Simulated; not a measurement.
# Phonons of Sr under compression and expansion

Sr, cubic, space group Im3̄m (No. 229); a = 4.665 Å. Phonons computed with PBEsol in the unnamed code at this volume V and at 0.97 and 1.03 V.

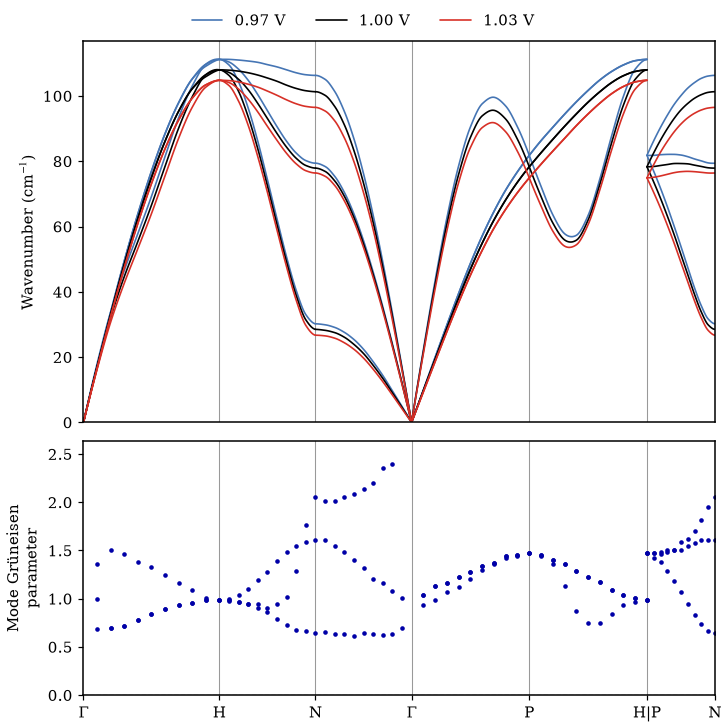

From 97 to 103 % of the volume the highest frequency goes from 111 cm⁻¹ to 105 cm⁻¹. Every branch softens as the crystal expands. The lower panel gives the mode Grüneisen parameters, −d ln ω / d ln V, one dot for each branch and wavevector. Their median on this path is 1.17.

This is not the usual form of Sr, which has the space group Fm3̄m.

Measured cost of this study's runs, whether or not they are used above (unnamed code, PBEsol, Sr, 1 atom, cutoff 420 eV), all on 4 threads of Arm Neoverse V2, shared host:

| run | k-mesh | q-mesh | runs | wall time |
| --- | --- | --- | --- | --- |
| SCF | 6×6×6 | – | 1 | 0.87 s |
| cell relaxation | 12×12×12 | – | 3 | 1.4 to 2.9 s each |
| DFPT phonons | 12×12×12 | 4×4×4 | 3 | 62 to 65 s each |
| SCF | 12×12×12 | – | 2 | 0.61 to 0.64 s each |
